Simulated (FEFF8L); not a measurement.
# Gd₂CCl₂: extended fine structure at the Cl K edge

Gd₂CCl₂ in the trigonal space group P3̄m1, a = 3.763 Å and c = 9.459 Å. The EXAFS of the Cl atoms was computed with FEFF from the structure: scattering paths within 5.8 Å, amplitude factor 1. Left: the oscillations, weighted by k². Right: the size of their Fourier transform over k from 3 to 11.5 1/Å. Ticks at the foot mark the neighbours' distances.

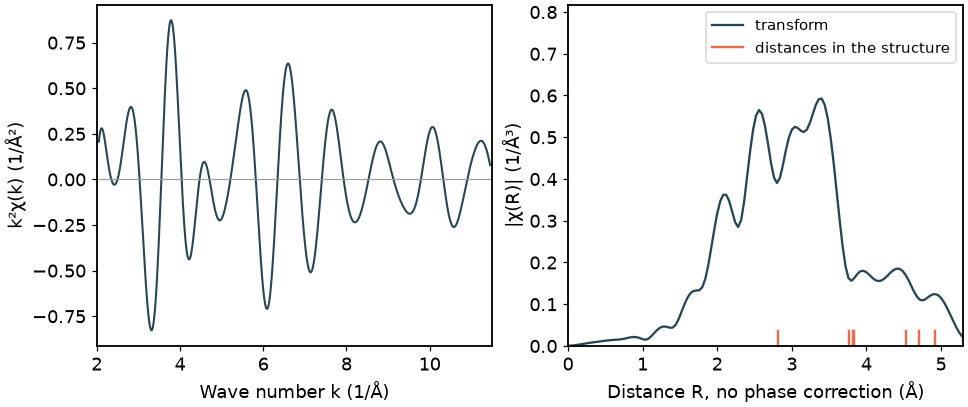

The nearest neighbours are three Gd at 2.81 Å, nine Cl at 3.76 to 3.81 Å, three C at 3.84 Å and one Gd at 4.54 Å. The transform's peaks needn't stand at these distances: no phase correction is made, shells interfere, scattering over several neighbours adds peaks of its own, and a heavy neighbour alone can give two peaks. The highest peak lies at 3.38 Å. Thermal motion is put in for 150 K by a Debye model, whose Debye temperature of 250 K is assumed. One Debye temperature serves for all pairs, so stiff bonds are damped too much and soft ones too little.

Run time: 25 s on 1 thread of Arm Neoverse N1, shared host (FEFF8L, EXAFS paths, Gd2CCl2, core hole full).
